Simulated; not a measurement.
**Run report: GaAs, geometry relaxation**

GaAs (P6₃mc, 4 atoms in the cell), computed with DFT PBE, scalar-relativistic, plane waves, PAW, no spin polarisation.

The structure derives from a Materials Project entry. It belongs to a series of runs on one base structure; here: relaxed at 3 GPa. Figures and captions count atoms from 1; the log counts them from 0 in places.

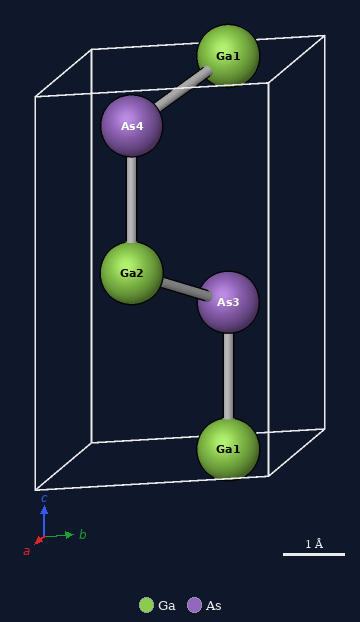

Figure 1. The structure as given in the input (ball-and-stick view of the cell of the calculation, seen slightly off an axis; atoms are numbered from 1 in the order of the input). Near neighbours in the crystal (not all of them lie inside the picture): Ga has 4 As at 2.48 to 2.50 Å; As has 4 Ga at 2.48 to 2.50 Å.

Input file:
```yaml
crystal:
  lattice:
    - [4.0493909407, 0.0, 0.0]
    - [-2.0246954704, 3.5068754245, 0.0]
    - [0.0, 0.0, 6.675399546]
  atoms:
    - { symbol: Ga, position: [0.3333333333, 0.6666666667, 0.9999519647] }
    - { symbol: Ga, position: [0.6666666667, 0.3333333333, 0.4999519647] }
    - { symbol: As, position: [0.3333333333, 0.6666666667, 0.3740480353] }
    - { symbol: As, position: [0.6666666667, 0.3333333333, 0.8740480353] }
basis:
  ecutwfc: 420
kpoints:
  mp_grid: { grid: [12, 12, 6] }
hamiltonian:
  xc: pbe
scf:
  occupations: { method: gaussian, width: 0.02 }
output:
  forces: true
  stress: true
  eigenvalues: true
relax:
  adjacent_minimum: "off"
  f_tol: 0.001
  max_steps: 60
  cell: { stress_tol: 0.02, p_target: 3.0 }
```

Run on 1 thread of AMD EPYC (Zen 5), 64 GiB of memory available, shared host.

Command:
```bash
dft run input.yaml --threads 1 --pin off --max-ram 3072MiB --backend cpu --events-out ev --progress --plain --runs-dir out
```

What the program printed:
```
Engine: dft, x86_64-unknown-linux-gnu
Pseudopotentials: kind: paw
Pseudopotential: Ga, paw, valence charge 13, recommended cutoff 420 eV (normal), Ga.paw
Pseudopotential: As, paw, valence charge 15, recommended cutoff 420 eV (normal), As.paw
Functional definition: PBE
  parameter kappa = 0.804
  parameter beta = 0.06672455060314922
  exchange = pbe_x(kappa = kappa, mu = beta*pi^2/3)
  correlation = pbe_c(beta = beta)
Crystal: 4 atoms, lattice volume = 94.795 Å³
Basis set: ecut = 420 eV, 1811 PW (Γ), exchange–correlation on 60×60×90 points (8 copies of the dense FFT grid, shifted against one another)
Bands: 34, of which v1, the nominal top of the filled ones, is band 28 counted from 1 (27 counted from 0)
Symmetry: 12 space group operations
Space group: P63mc (ITA 186), of the structure as read, at distance tolerance 4.6e-5 Å
k-points: 76 of 864 (time reversal used)
Non-local potential: Ga, projectors of the file, l = 0: 2, l = 1: 2, l = 2: 3, l = 3: 1
Non-local potential: As, projectors of the file, l = 0: 2, l = 1: 2, l = 2: 3, l = 3: 1
PAW form: soft (Blöchl's): semilocal exchange-correlation on the pseudo side does not see the compensation charge
PAW one-centre angular grid: Ga, 590 points (default); XC on 64 Gauss nodes
PAW one-centre angular grid: As, 590 points (default); XC on 64 Gauss nodes
Initial density: superposition of atomic densities (neutral atoms: chi_scale 0, normalization atom), corrected by the library's trained network
Initial wavefunctions: pseudopotential atomic-orbital guess
Functional: x = pbe(κ = 0.804, μ = 0.2195149727645171), c = pbe(β = 0.06672455060314922)
SCF iter   1: F=—  HF=-17279.675982 eV  |F-HF|=—  |Δ(HF+E_count)|=         —  Δρ=1.62e-3  dr2=4.22e-3  ethr=1.77e-3  ⟨swp⟩=6.2  Hψ=9546  notcnv=0
preconditioner: auto → Resta (q_TF=auto, 2.499 Å⁻¹)  ε∞=3.5  [insulator: Δε(μ)=0.163 eV  Ē_g=14.455 eV  σ=0.020 eV  W_gap=1.00  n_scr=22 (ndim 8)  ℏωp=22.9 eV  f_vac=0.096  D(μ)=0.00/eV (n_scr^D=0)  ε∞_Penn≈3.5]
SCF iter   2: F=—  HF=-17279.673992 eV  |F-HF|=—  |Δ(HF+E_count)|=   1.99e-3  Δρ=8.98e-4  dr2=9.95e-4  ethr=7.54e-6  ⟨swp⟩=2.0  Hψ=4908  notcnv=0  defer=108
SCF iter   3: F=—  HF=-17279.673868 eV  |F-HF|=—  |Δ(HF+E_count)|=   1.23e-4  Δρ=3.83e-4  dr2=2.12e-4  ethr=1.78e-6  ⟨swp⟩=2.0  Hψ=3878  notcnv=0  defer=108
SCF iter   4: F=—  HF=-17279.673881 eV  |F-HF|=—  |Δ(HF+E_count)|=   1.22e-5  Δρ=1.71e-4  dr2=3.20e-5  ethr=3.78e-7  ⟨swp⟩=2.0  Hψ=3722  notcnv=0  defer=108
SCF iter   5: F=—  HF=-17279.673904 eV  |F-HF|=—  |Δ(HF+E_count)|=   2.36e-5  Δρ=5.17e-5  dr2=2.66e-6  ethr=5.71e-8  ⟨swp⟩=2.0  Hψ=3844  notcnv=0  defer=108
SCF iter   6: F=—  HF=-17279.673906 eV  |F-HF|=—  |Δ(HF+E_count)|=   1.64e-6  Δρ=1.14e-5  dr2=1.10e-7  ethr=4.74e-9  ⟨swp⟩=2.0  Hψ=3844  notcnv=0  defer=108
SCF iter   7: F=-17279.673906 eV  HF=-17279.673906 eV  |F-HF|=1.96e-8  |Δ(HF+E_count)|=   2.12e-7  Δρ=3.75e-6  dr2=1.02e-8  ethr=1.79e-10  ⟨swp⟩=7.3  Hψ=11138  notcnv=0
SCF 1 converged in 7 iterations: F = -17279.673906 eV  dr2 = 1.02e-8
  greatest PAW one-centre occupation: 0.999 electrons in one spin orbital (limit 2), on the As atom at site 3 (counted from 0), in its partial waves of l = 2
relax step   1: F+E_penalty+E_count = -17279.67390600 eV  Δ(F+E_penalty+E_count) = +0.000e0 eV  max|allowed force component| = 7.946e-4 eV/Å  Δτ_max = 0.0000 Å  P = +0.004 GPa  Ω = 94.795 Å³  (7 SCF iters, dr2 threshold 1.00e-7 eV, accepted)
Crystal: 4 atoms, lattice volume = 90.779 Å³
Basis set: ecut = 420 eV, 1761 PW (Γ), exchange–correlation on 60×60×90 points (8 copies of the dense FFT grid, shifted against one another)
Initial density: handed on by an earlier stage of this run
Initial wavefunctions: those handed on with the density
iter 1 solved again at ethr=4.88e-6 eV; its pass at ethr=3.10e-3 eV (dr2=2.73e-3 eV) is discarded
SCF iter   1: F=—  HF=-17279.639616 eV  |F-HF|=—  |Δ(HF+E_count)|=         —  Δρ=1.58e-3  dr2=2.75e-3  ethr=4.88e-6  ⟨swp⟩=1.7  Hψ=12351  notcnv=0
preconditioner: auto → Resta (q_TF=auto, 2.517 Å⁻¹)  ε∞=3.6  [insulator: Δε(μ)=0.482 eV  Ē_g=14.635 eV  σ=0.020 eV  W_gap=1.00  n_scr=22 (ndim 8)  ℏωp=23.4 eV  f_vac=0.071  D(μ)=0.00/eV (n_scr^D=0)  ε∞_Penn≈3.6]
SCF iter   2: F=—  HF=-17279.639516 eV  |F-HF|=—  |Δ(HF+E_count)|=   1.00e-4  Δρ=9.81e-4  dr2=1.14e-3  ethr=4.88e-6  ⟨swp⟩=1.0  Hψ=2584  notcnv=0
SCF iter   3: F=—  HF=-17279.639629 eV  |F-HF|=—  |Δ(HF+E_count)|=   1.13e-4  Δρ=1.75e-4  dr2=4.43e-5  ethr=2.03e-6  ⟨swp⟩=2.8  Hψ=4410  notcnv=0
SCF iter   4: F=—  HF=-17279.639631 eV  |F-HF|=—  |Δ(HF+E_count)|=   1.97e-6  Δρ=1.08e-4  dr2=1.04e-5  ethr=7.91e-8  ⟨swp⟩=2.0  Hψ=4712  notcnv=0
SCF iter   5: F=—  HF=-17279.639653 eV  |F-HF|=—  |Δ(HF+E_count)|=   2.21e-5  Δρ=3.57e-5  dr2=1.11e-6  ethr=1.86e-8  ⟨swp⟩=2.0  Hψ=3952  notcnv=0
SCF iter   6: F=-17279.639653 eV  HF=-17279.639653 eV  |F-HF|=3.00e-7  |Δ(HF+E_count)|=   5.54e-7  Δρ=1.28e-5  dr2=1.61e-7  ethr=7.14e-10  ⟨swp⟩=5.4  Hψ=11056  notcnv=0
SCF 2 converged in 6 iterations: F = -17279.639653 eV  dr2 = 1.61e-7
relax step   2: F+E_penalty+E_count = -17279.63965350 eV  Δ(F+E_penalty+E_count) = +3.425e-2 eV  max|allowed force component| = 5.606e-4 eV/Å  Δτ_max = 0.0009 Å  P = +2.913 GPa  Ω = 90.779 Å³  energy of the carried Pulay correction = +8.316e-4 eV  (6 SCF iters, dr2 threshold 4.00e-7 eV, accepted)
Crystal: 4 atoms, lattice volume = 90.663 Å³
iter 1 solved again at ethr=6.19e-9 eV; its pass at ethr=3.10e-3 eV (dr2=3.47e-6 eV) is discarded
SCF iter   1: F=—  HF=-17279.637540 eV  |F-HF|=—  |Δ(HF+E_count)|=         —  Δρ=5.66e-5  dr2=3.50e-6  ethr=6.19e-9  ⟨swp⟩=2.0  Hψ=11784  notcnv=0
preconditioner: auto → Resta (q_TF=auto, 2.518 Å⁻¹)  ε∞=3.6  [insulator: Δε(μ)=0.491 eV  Ē_g=14.630 eV  σ=0.020 eV  W_gap=1.00  n_scr=22 (ndim 8)  ℏωp=23.4 eV  f_vac=0.078  D(μ)=0.00/eV (n_scr^D=0)  ε∞_Penn≈3.6]
SCF iter   2: F=—  HF=-17279.637541 eV  |F-HF|=—  |Δ(HF+E_count)|=   5.55e-7  Δρ=3.40e-5  dr2=1.42e-6  ethr=6.19e-9  ⟨swp⟩=1.3  Hψ=2736  notcnv=0
SCF iter   3: F=—  HF=-17279.637542 eV  |F-HF|=—  |Δ(HF+E_count)|=   6.42e-7  Δρ=1.22e-5  dr2=1.59e-7  ethr=2.53e-9  ⟨swp⟩=2.2  Hψ=4065  notcnv=0
SCF iter   4: F=—  HF=-17279.637542 eV  |F-HF|=—  |Δ(HF+E_count)|=   5.18e-9  Δρ=4.92e-6  dr2=2.69e-8  ethr=2.85e-10  ⟨swp⟩=2.0  Hψ=4712  notcnv=0
SCF iter   5: F=-17279.637542 eV  HF=-17279.637542 eV  |F-HF|=2.06e-9  |Δ(HF+E_count)|=   4.85e-8  Δρ=2.01e-6  dr2=2.80e-9  ethr=4.41e-11  ⟨swp⟩=4.0  Hψ=9197  notcnv=0
SCF 3 converged in 5 iterations: F = -17279.637542 eV  dr2 = 2.80e-9
relax step   3: F+E_penalty+E_count = -17279.63754167 eV  Δ(F+E_penalty+E_count) = +2.112e-3 eV  max|allowed force component| = 9.122e-4 eV/Å  Δτ_max = 0.0002 Å  P = +3.006 GPa  Ω = 90.663 Å³  energy of the carried Pulay correction = +8.560e-4 eV  (5 SCF iters, dr2 threshold 2.47e-8 eV, accepted)
Basis set: ecut = 420 eV, 1761 PW (Γ), exchange–correlation on 54×54×90 points (8 copies of the dense FFT grid, shifted against one another)
Initial wavefunctions: pseudopotential atomic-orbital guess (no wavefunctions were taken with the density)
iter 1 solved again at ethr=2.54e-7 eV; its pass at ethr=3.10e-3 eV (dr2=1.42e-4 eV) is discarded
SCF iter   1: F=—  HF=-17279.636711 eV  |F-HF|=—  |Δ(HF+E_count)|=         —  Δρ=4.51e-5  dr2=6.30e-7  ethr=2.54e-7  ⟨swp⟩=3.0  Hψ=15394  notcnv=0
preconditioner: auto → Resta (q_TF=auto, 2.518 Å⁻¹)  ε∞=3.6  [insulator: Δε(μ)=0.491 eV  Ē_g=14.630 eV  σ=0.020 eV  W_gap=1.00  n_scr=22 (ndim 8)  ℏωp=23.4 eV  f_vac=0.076  D(μ)=0.00/eV (n_scr^D=0)  ε∞_Penn≈3.6]
SCF iter   2: F=—  HF=-17279.636700 eV  |F-HF|=—  |Δ(HF+E_count)|=   1.08e-5  Δρ=4.27e-5  dr2=7.46e-7  ethr=1.13e-9  ⟨swp⟩=2.0  Hψ=4502  notcnv=0
SCF iter   3: F=—  HF=-17279.636700 eV  |F-HF|=—  |Δ(HF+E_count)|=   1.20e-7  Δρ=8.24e-6  dr2=2.41e-8  ethr=1.13e-9  ⟨swp⟩=2.0  Hψ=3672  notcnv=0
SCF iter   4: F=—  HF=-17279.636700 eV  |F-HF|=—  |Δ(HF+E_count)|=   5.52e-8  Δρ=1.83e-6  dr2=1.89e-9  ethr=4.31e-11  ⟨swp⟩=2.0  Hψ=3952  notcnv=0
SCF iter   5: F=—  HF=-17279.636700 eV  |F-HF|=—  |Δ(HF+E_count)|=  7.57e-10  Δρ=8.03e-7  dr2=2.34e-10  ethr=3.38e-12  ⟨swp⟩=2.0  Hψ=4712  notcnv=0
SCF iter   6: F=—  HF=-17279.636700 eV  |F-HF|=—  |Δ(HF+E_count)|=   1.09e-9  Δρ=1.75e-7  dr2=1.38e-11  ethr=1.00e-12  ⟨swp⟩=2.0  Hψ=3802  notcnv=0
SCF iter   7: F=-17279.636700 eV  HF=-17279.636700 eV  |F-HF|=3.64e-12  |Δ(HF+E_count)|=  1.82e-11  Δρ=3.88e-8  dr2=1.59e-12  ethr=1.00e-12  ⟨swp⟩=5.0  Hψ=10878  notcnv=0
SCF 4 converged in 7 iterations: F = -17279.636700 eV  dr2 = 1.59e-12
relax step   4: F+E_penalty+E_count = -17279.63669996 eV  Δ(F+E_penalty+E_count) = +8.417e-4 eV  max|allowed force component| = 9.147e-4 eV/Å  Δτ_max = 0.0000 Å  P = +3.006 GPa  Ω = 90.663 Å³  stress off target by 9.47e-3 GPa  SCF on the basis re-selected at this cell (its energy is not comparable with the rows above)  (7 SCF iters)
```

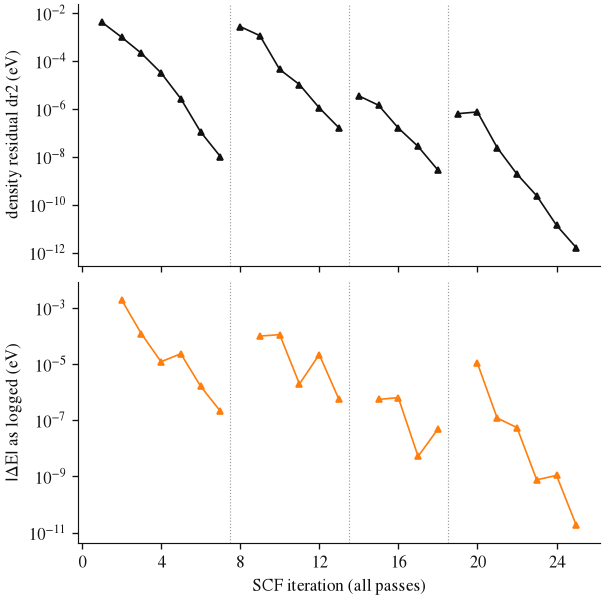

Figure 2. Convergence of the self-consistent field: density residual dr2 and size of the energy change against the SCF iteration. The dotted lines part the SCF passes of the relaxation: geometry steps, rejected trials and re-solves on a re-selected basis. The passes take 7, 6, 5 and 7 iterations.

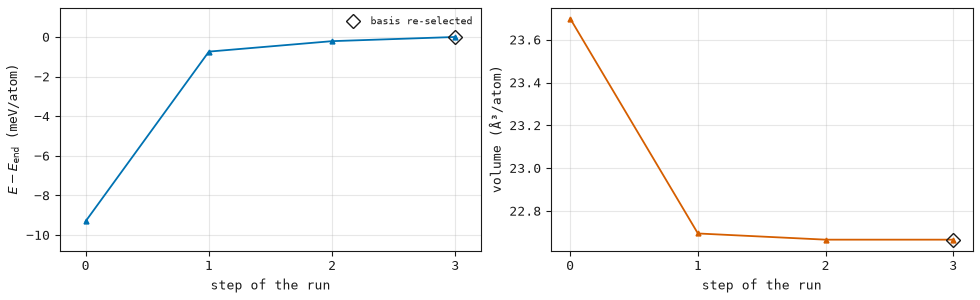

Figure 3. Progress of the relaxation, step by step (the first geometry is step 0 here and step 1 in the log).

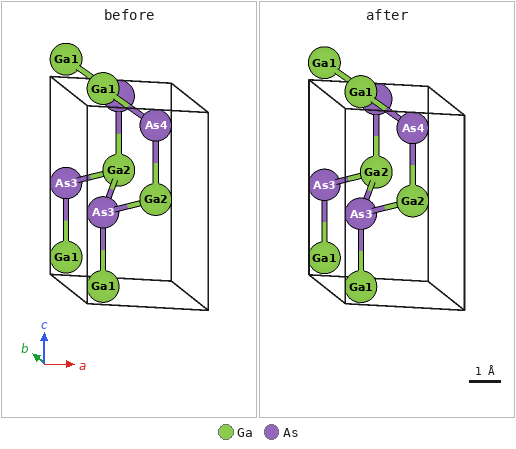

Figure 4. Before (left) and after (right) the relaxation, at one scale (ball-and-stick view of the cell of the calculation, repeated 1 × 2 × 1, seen slightly off an axis). After 2 geometry steps the energy has risen by 9.1 meV per atom. With the target pressure of 3 GPa, the enthalpy E + pV changes by −10.3 meV per atom. Largest force component: 0.0008 eV/Å at the start, 0.00092 eV/Å at the end. Pressure: 0.00 GPa at the start and 3.01 GPa at the end. The atoms keep their places relative to the cell (all moves are under 0.005 Å). Cell: a = b 4.049 → 3.989 Å (−1.5 %), c 6.675 → 6.580 Å (−1.4 %). Volume −4.4 %. Distances before and after: Ga1–As3 2.497 → 2.459 Å, Ga1–As4 2.484 → 2.448 Å. The space group stays P6_3mc (No. 186). A last SCF at the same geometry on a re-selected plane-wave basis shifts the energy by +0.2 meV per atom. (Atoms are counted from 1 in the order of the input.)

```
basis re-selected at this cell: Δ(F+E_penalty+E_count) = +8.417e-4 eV, ΔP = -0.001 GPa vs the last step (what re-selecting the basis moved, of the pressure what is left beyond the Pulay correction that the steps carried, after the strain that the cell walked since its last selection, with what the two solves' SCF thresholds leave and, on support functions, any second-order correction that the steps lacked; it is no measure of the basis error at this ecutwfc). The dense FFT grid was sized anew with the basis: this SCF ran on 27×27×45 points, the steps before it on 30×30×45, so part of this shift can come from that change (see relax.cell in the input reference). This SCF's stress stands 9.47e-3 GPa from its target on what of the cell is left free (relax.cell.stress_tol is 2.00e-2 GPa) and its largest allowed force component is 9.15e-4 eV/Å (relax.f_tol is 1.00e-3 eV/Å): within both
SCF converged after 7 iterations
Free energy (F): -17279.636700 eV
Harris-Foulkes:  -17279.636700 eV  (|F-HF|=3.64e-12)
Internal energy: -17279.636700 eV  (E = F + TS)
E sigma→0 (E₀):  -17279.636700 eV
Fermi energy:    8.482186 eV
--- Per-component energies (eV) ---
  E_band       = -626.187855
  E_kinetic    = 438.805804
  E_local      = -7855.106600  (includes V_loc(G=0)·N_el)
  E_nonlocal   = -491.467747
  E_hartree    = 3957.922695
  E_xc         = -296.875981
  E_vxc        = -274.912951  (∫ρ·V_xc dr)
  E_paw        = -7648.693393  (= ΣΔE_a)
  E_vpaw       = -359.351526  (= ΣTr[D̂ρ^β])
  E_aug_tail   = -0.000233  (compensation charges beyond the density's cutoff)
  E_ewald      = -5384.221245
  E_smearing   = -0.000000  (= −TS)
  E_closure    = 0.000000  (closes the sum)
  Σ components = -17279.636700   (vs F -17279.636700, Δ=0.00e0)
--- Forces (eV/Å), atoms counted from 1 ---
  atom   1  Ga     0.00000000    -0.00000000    -0.00091471
  atom   2  Ga    -0.00000000     0.00000000    -0.00091471
  atom   3  As     0.00000000    -0.00000000     0.00091470
  atom   4  As    -0.00000000     0.00000000     0.00091470
  max |Σ_I F_I| component: 2.26e-8 eV/Å
--- Stress (GPa, compression-positive) ---
        3.009474       0.000000      -0.000000
        0.000000       3.009474       0.000000
       -0.000000       0.000000       2.998317
  P = ⅓ Tr σ = 3.0058 GPa (30.058 kbar)
--- Band table (eV; the first three rows and the last of 76) ---
  k-point 0: bands = ["-26.9937", "-26.9934", "-26.9907", "-26.9907", "-26.9902", "-26.9902", "-26.9818", "-26.9818", "-26.9812", "-26.9812", "-6.7238", "-6.6443", "-6.6411", "-6.6411", "-6.6284", "-6.6284", "-6.5726", "-6.5726", "-6.5603", "-6.5603", "-4.5755", "-2.8379", "1.5077", "6.9855", "6.9855", "8.0432", "8.2365", "8.2365", "8.7273", "8.9582", "11.7255", "11.7255", "12.0940", "13.6340"]
  k-point 1: bands = ["-26.9937", "-26.9935", "-26.9906", "-26.9906", "-26.9902", "-26.9902", "-26.9818", "-26.9818", "-26.9812", "-26.9812", "-6.7189", "-6.6503", "-6.6405", "-6.6405", "-6.6294", "-6.6294", "-6.5716", "-6.5716", "-6.5610", "-6.5610", "-4.4951", "-3.0247", "1.8532", "6.8437", "7.0511", "7.0511", "8.1247", "8.1247", "9.0454", "9.6909", "11.8335", "11.8335", "12.0512", "13.4483"]
  k-point 2: bands = ["-26.9936", "-26.9935", "-26.9906", "-26.9906", "-26.9903", "-26.9903", "-26.9817", "-26.9817", "-26.9814", "-26.9814", "-6.7054", "-6.6659", "-6.6385", "-6.6385", "-6.6321", "-6.6321", "-6.5690", "-6.5690", "-6.5629", "-6.5629", "-4.2603", "-3.4446", "2.7439", "5.3604", "7.2397", "7.2397", "7.8490", "7.8490", "9.3004", "10.0346", "12.1254", "12.1254", "12.6724", "13.0201"]
  k-point 75: bands = ["-26.9929", "-26.9929", "-26.9903", "-26.9903", "-26.9901", "-26.9901", "-26.9812", "-26.9812", "-26.9811", "-26.9811", "-6.7378", "-6.7378", "-6.6135", "-6.6135", "-6.6116", "-6.6116", "-6.5696", "-6.5696", "-6.5689", "-6.5689", "-2.2353", "-2.2353", "1.4964", "1.4964", "4.3767", "4.3767", "6.4764", "6.4764", "10.2855", "10.2855", "12.9684", "12.9684", "14.4565", "14.4565"]
--- Relaxed structure (3 steps of the walk, 3 accepted, 1 SCFs on fresh bases) ---
  F+E_penalty+E_count = -17279.63669996 eV   max|allowed force component| = 9.147e-4 eV/Å   (the final SCF, on the basis selected at the relaxed cell)
  cell:  # Å, volume = 90.6631 Å³
    - [3.9888253894422343, 2.843594406863862e-11, 1.140275596835276e-34]
    - [-1.9944126947457432, 3.454424118503114, 4.173698357430941e-35]
    - [1.8797382897438475e-34, 1.8797382897438475e-34, 6.579755497002984]
  atoms:
    - { symbol: Ga, position: [0.3333333333333333, 0.6666666666666666, 1.0001161257987148] }
    - { symbol: Ga, position: [0.6666666666666667, 0.3333333333333333, 0.5001161257987149] }
    - { symbol: As, position: [0.3333333333333333, 0.6666666666666666, 0.37388387420128505] }
    - { symbol: As, position: [0.6666666666666667, 0.3333333333333333, 0.873883874201285] }
```

Trajectory as extended XYZ (Å, eV, eV/Å), 4 frames, from step=1 to step=4:
```
4
Lattice="4.0494 0.0000 0.0000 -2.0247 3.5069 0.0000 0.0000 0.0000 6.6754" Properties=species:S:1:pos:R:3:forces:R:3 step=1 energy=-17279.67391 pressure_GPa=0.00
Ga    0.0000    2.3379    6.6751    0.0000   0.0000  -0.0008
Ga    2.0247    1.1690    3.3374    0.0000   0.0000  -0.0008
As    0.0000    2.3379    2.4969    0.0000   0.0000   0.0008
As    2.0247    1.1690    5.8346    0.0000   0.0000   0.0008
4
Lattice="3.9911 0.0000 0.0000 -1.9955 3.4564 0.0000 0.0000 0.0000 6.5807" Properties=species:S:1:pos:R:3:forces:R:3 step=2 energy=-17279.63965 pressure_GPa=2.91
Ga    0.0000    2.3043    6.5812    0.0000   0.0000  -0.0006
Ga    1.9955    1.1521    3.2909    0.0000   0.0000  -0.0006
As    0.0000    2.3043    2.4607    0.0000   0.0000   0.0006
As    1.9955    1.1521    5.7510    0.0000   0.0000   0.0006
4
Lattice="3.9888 0.0000 0.0000 -1.9944 3.4544 0.0000 0.0000 0.0000 6.5798" Properties=species:S:1:pos:R:3:forces:R:3 step=3 energy=-17279.63754 pressure_GPa=3.01
Ga    0.0000    2.3029    6.5805    0.0000   0.0000  -0.0009
Ga    1.9944    1.1515    3.2906    0.0000   0.0000  -0.0009
As    0.0000    2.3029    2.4601    0.0000   0.0000   0.0009
As    1.9944    1.1515    5.7499    0.0000   0.0000   0.0009
4
Lattice="3.9888 0.0000 0.0000 -1.9944 3.4544 0.0000 0.0000 0.0000 6.5798" Properties=species:S:1:pos:R:3:forces:R:3 step=4 energy=-17279.63670 pressure_GPa=3.01
Ga    0.0000    2.3029    6.5805    0.0000   0.0000  -0.0009
Ga    1.9944    1.1515    3.2906    0.0000   0.0000  -0.0009
As    0.0000    2.3029    2.4601    0.0000   0.0000   0.0009
As    1.9944    1.1515    5.7499    0.0000   0.0000   0.0009
```

Results in brief:

| quantity | value |
| --- | --- |
| outcome | converged |
| space group (tolerance 0.01 Å) | P6₃mc (186) |
| electrons treated | 56 |
| free energy | −17279.6367 eV |
| Fermi energy | 8.482 eV |
| gap on the k-point mesh | 0.49 eV |
| pressure | 3.01 GPa |
| final volume | 90.66 Å³ |
| largest force (length of the vector) at the end | 0.001 eV/Å |
| final cell | a = 3.989 Å, b = 3.989 Å, c = 6.580 Å, α = 90.00°, β = 90.00°, γ = 120.00° |
| wall time | 24 s |
| peak memory | 0.54 GiB |
